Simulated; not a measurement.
# GaCO (quartet): correlated methods under varied settings at a displaced geometry (v2)

What do other methods and options give for GaCO (quartet) at this geometry, and how long do they take?

Method: the settings change from run to run; program: unnamed code, Gaussian basis.

29 further runs of the same task are left out: 4 for a known fault of the program, 11 that didn't finish, 14 set aside as unsound or not needed.

## 1. The system

The geometry is a PBE0/def2-TZVP stationary point (not a proven minimum) with its atoms shifted at random (size 0.100 Å). No spin-orbit coupling is included. The filled d shell of Ga may be among the frozen orbitals whatever the setting's name suggests; the logs give the count.

3 atoms, charge 0, spin multiplicity 4.

Atoms are counted from 1 here; the program's logs count them from 0.

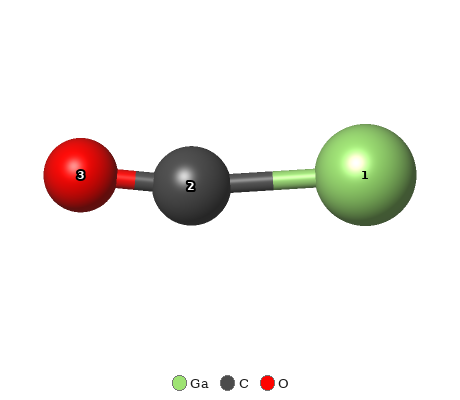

The geometry (gallium green, carbon dark grey, oxygen red); atoms are numbered from 1 in the order of the file.

## 2. CASSCF(5,6)/6-31G

File in.yaml:

```yaml
crystal:
  periodic: [false, false, false]
  atoms:
    - {symbol: Ga, position_ang: [0.084376, 0.005225, 1.608198]}
    - {symbol: C, position_ang: [-0.080498, 0.013599, -0.219609]}
    - {symbol: O, position_ang: [-0.003878, -0.018825, -1.388589]}
basis:
  gaussian: {orbitals: 6-31G}
magnetization: {spin_polarized: false, initial_magnetization: 3}
correlation: {active_space: {window: {electrons: 5, orbitals: 6}}}
```

Launch:

```sh
$ dft run in.yaml --threads 1 --pin off --events-out ev --progress --plain --max-ram 2393MiB
```

Log:

```text
Functional definition: HF
  name "HF"
  cite "Fock, Z. Phys. 61, 126 (1930) doi:10.1007/BF01340294"
  parent pbe
  exchange = exact_x
  correlation = 0
455 factors; integrals over basis functions are off by at most 3.9e-4 eV
mean field evaluation 1: about -55385.6753 eV, gradient 2.6e1 eV
mean field evaluation 2: about -55385.7640 eV, gradient 2.6e1 eV
mean field evaluation 4: about -55388.6712 eV, gradient 3.0e0 eV
mean field evaluation 8: about -55388.8934 eV, gradient 1.1e0 eV
mean field evaluation 16: about -55388.9075 eV, gradient 5.8e-6 eV
mean field evaluation 32: about -55388.8635 eV, gradient 7.1e-1 eV
mean field -55388.90746112 eV, -2035.5048052462 hartree, gradient 5.8e-6 eV, S^2 3.750000; 6 other end points of the search recorded, 0 dependent functions left out
reference -55388.90746112 eV, -2035.5048052462 hartree; 24, 21 occupied and 23, 26 virtual orbitals, 455 factors
state -55389.81697429 eV, -2035.5382292388 hartree
Total energy: -55389.81697429 eV, -2035.5382292388 hartree
```

Run time: 8 s. Hardware: 1 thread of Arm Neoverse V2, shared host.

From the report: 90 determinants; active occupations 1.95, 1.00, 0.99, 0.98, 0.06, 0.02.

## 3. NEVPT2(5,5)/STO-3G

Edit in.yaml of step 2 so:

```diff
@@ -7,4 +7,6 @@
 basis:
-  gaussian: {orbitals: 6-31G}
+  gaussian: {orbitals: STO-3G}
 magnetization: {spin_polarized: false, initial_magnetization: 3}
-correlation: {active_space: {window: {electrons: 5, orbitals: 6}}}
+correlation: {method: sc_nevpt2, electrons: outside_noble_gas, active_space: {window: {electrons: 5, orbitals: 5}}}
+accuracy: high
+output: {forces: true}
```

Same command.

Log:

```text
Functional definition: HF
  name "HF"
  cite "Fock, Z. Phys. 61, 126 (1930) doi:10.1007/BF01340294"
  parent pbe
  exchange = exact_x
  correlation = 0
401 factors; integrals over basis functions are off by at most 8.0e-9 eV
mean field evaluation 1: about -54750.2529 eV, gradient 3.0e1 eV
mean field evaluation 2: about -54750.3201 eV, gradient 3.0e1 eV
mean field evaluation 4: about -54754.7403 eV, gradient 4.2e0 eV
mean field evaluation 8: about -54754.8319 eV, gradient 7.7e-1 eV
mean field evaluation 16: about -54754.8428 eV, gradient 2.8e-2 eV
mean field evaluation 32: about -54754.9735 eV, gradient 2.6e-9 eV
mean field evaluation 64: about -54754.9735 eV, gradient 1.8e-6 eV
mean field evaluation 96: about -54754.9735 eV, gradient 4.9e-3 eV
mean field evaluation 128: about -54754.9734 eV, gradient 3.1e-2 eV
mean field evaluation 160: about -54754.8405 eV, gradient 1.4e-1 eV
mean field evaluation 192: about -54754.8465 eV, gradient 1.5e-2 eV
mean field evaluation 224: about -54754.9735 eV, gradient 1.8e-7 eV
mean field -54754.97353414 eV, -2012.2081631257 hartree, gradient 5.6e-10 eV, S^2 3.750000; 14 other end points of the search recorded, 0 dependent functions left out
reference -54754.97353414 eV, -2012.2081631257 hartree; 24, 21 occupied and 4, 7 virtual orbitals, 401 factors
state -54755.82080940 eV, -2012.2392999170 hartree
state -54755.82080940 eV, -2012.2392999170 hartree; corrected -54759.18409000 eV, -2012.3628981993 hartree
the calculation of the forces begins
Total energy: -54759.18409000 eV, -2012.3628981993 hartree
Atom 0 at     0.084376     0.005225     1.608198 Å, force    -0.129718     0.035620     0.615647 eV/Å
Atom 1 at    -0.080498     0.013599    -0.219609 Å, force     0.269447    -0.032279     1.671787 eV/Å
Atom 2 at    -0.003878    -0.018825    -1.388589 Å, force    -0.139729    -0.003341    -2.287434 eV/Å
Dipole moment:    -0.084562     0.007637    -0.701040 e Å
```

Wall time 8 s (1 thread of Arm Neoverse V2, shared host).

From the report: 17 determinants; active occupations 1.93, 1.01, 1.00, 1.00, 0.07.

## 4. MP2 on UHF/cc-pVDZ

File in.yaml:

```yaml
crystal:
  periodic: [false, false, false]
  atoms:
    - {symbol: Ga, position_ang: [0.084376, 0.005225, 1.608198]}
    - {symbol: C, position_ang: [-0.080498, 0.013599, -0.219609]}
    - {symbol: O, position_ang: [-0.003878, -0.018825, -1.388589]}
basis:
  gaussian: {orbitals: cc-pVDZ}
magnetization: {spin_polarized: true, initial_magnetization: 3}
correlation: {method: mp2, electrons: valence}
scf: {lower_state_search: full}
```

Launched as before.

Log:

```text
Functional definition: HF
  name "HF"
  cite "Fock, Z. Phys. 61, 126 (1930) doi:10.1007/BF01340294"
  parent pbe
  exchange = exact_x
  correlation = 0
586 factors; integrals over basis functions are off by at most 1.3e-3 eV
mean field evaluation 1: about -55394.4598 eV, gradient 2.1e1 eV
mean field evaluation 2: about -55394.5488 eV, gradient 2.1e1 eV
mean field evaluation 4: about -55398.0853 eV, gradient 3.9e0 eV
mean field evaluation 8: about -55398.6722 eV, gradient 1.0e0 eV
mean field evaluation 16: about -55398.7177 eV, gradient 1.8e-6 eV
mean field evaluation 32: about -55398.6795 eV, gradient 5.7e-1 eV
mean field evaluation 64: about -55386.9214 eV, gradient 3.5e1 eV
mean field evaluation 96: about -55398.5390 eV, gradient 1.8e0 eV
mean field evaluation 128: about -55398.7152 eV, gradient 1.9e-1 eV
mean field -55398.71774728 eV, -2035.8653266128 hartree, gradient 1.7e-6 eV, S^2 3.777338; 8 other end points of the search recorded, 0 dependent functions left out
11 core orbitals not correlated: weight in the atoms' cores, before any rotation towards them, 1.000 or more for the frozen orbitals, at most 0.000 for the correlated occupied ones
reference -55398.71774728 eV, -2035.8653266128 hartree; 13, 10 occupied and 31, 34 virtual orbitals, 586 factors
second order -9.36340195 eV of doubles, -0.00000000 eV of singles
Total energy: -55408.08114922 eV, -2036.2094252876 hartree
```

Wall time 2.5 s (1 thread of Arm Neoverse V2, shared host).

From the report: ⟨S²⟩ of the determinant 3.777 (pure quartet: 3.75).

## 5. CCSD(T) on UHF/cc-pVDZ

Edit in.yaml of step 4 so:

```diff
@@ -9,3 +9,3 @@
 magnetization: {spin_polarized: true, initial_magnetization: 3}
-correlation: {method: mp2, electrons: valence}
-scf: {lower_state_search: full}
+correlation: {method: ccsd_t, electrons: outside_noble_gas}
+scf: {lower_state_search: off}
```

Same command.

Log:

```text
Functional definition: HF
  name "HF"
  cite "Fock, Z. Phys. 61, 126 (1930) doi:10.1007/BF01340294"
  parent pbe
  exchange = exact_x
  correlation = 0
these checks for a lower state are left out or cut short: stability, starts, cluster_reference, orbital_swaps, neighbouring_geometries, increment
586 factors; integrals over basis functions are off by at most 1.3e-3 eV
mean field evaluation 1: about -55394.4598 eV, gradient 2.1e1 eV
mean field evaluation 2: about -55394.5488 eV, gradient 2.1e1 eV
mean field evaluation 4: about -55398.0853 eV, gradient 3.9e0 eV
mean field evaluation 8: about -55398.6722 eV, gradient 1.0e0 eV
mean field evaluation 16: about -55398.7177 eV, gradient 1.8e-6 eV
mean field -55398.71774728 eV, -2035.8653266128 hartree, gradient 1.7e-6 eV, S^2 3.777338; 0 other end points of the search recorded, 0 dependent functions left out
16 core orbitals not correlated, not the lowest: weight in the atoms' cores, before any rotation towards them, 0.991 or more for the frozen orbitals, at most 0.006 for the correlated occupied ones
reference -55398.71774728 eV, -2035.8653266128 hartree; 8, 5 occupied and 31, 34 virtual orbitals, 586 factors
second order -8.85472205 eV of doubles, -0.00000000 eV of singles
cycle   1  -8.63910668 eV  change    2.2e-1 eV  update   1.1e-1
cycle   2  -8.99328591 eV  change   -3.5e-1 eV  update   4.1e-2
cycle   3  -9.10709531 eV  change   -1.1e-1 eV  update   2.3e-2
cycle   4  -9.11058537 eV  change   -3.5e-3 eV  update   8.4e-3
cycle   5  -9.11135601 eV  change   -7.7e-4 eV  update   4.0e-3
cycle   6  -9.11283419 eV  change   -1.5e-3 eV  update   1.4e-3
cycle   7  -9.11282634 eV  change    7.8e-6 eV  update   7.0e-4
cycle   8  -9.11273362 eV  change    9.3e-5 eV  update   2.4e-4
cycle   9  -9.11281820 eV  change   -8.5e-5 eV  update   1.3e-4
cycle  10  -9.11276071 eV  change    5.7e-5 eV  update   5.3e-5
cycle  11  -9.11276425 eV  change   -3.5e-6 eV  update   2.3e-5
cycle  12  -9.11276891 eV  change   -4.7e-6 eV  update   7.9e-6
perturbative correction -0.39328030 eV, -0.0144527845 hartree
Total energy: -55408.22379649 eV, -2036.2146674779 hartree
Checks for a lower state left out: stability, starts, cluster_reference, orbital_swaps, neighbouring_geometries, increment
```

Run time: 1.3 s. Hardware: 1 thread of Arm Neoverse V2, shared host.

From the report: ⟨S²⟩ of the determinant 3.777 (pure quartet: 3.75); correlation -9.5060 eV; T1 0.026; largest double amplitude 0.09.

(Continued in part 2 of 2.)
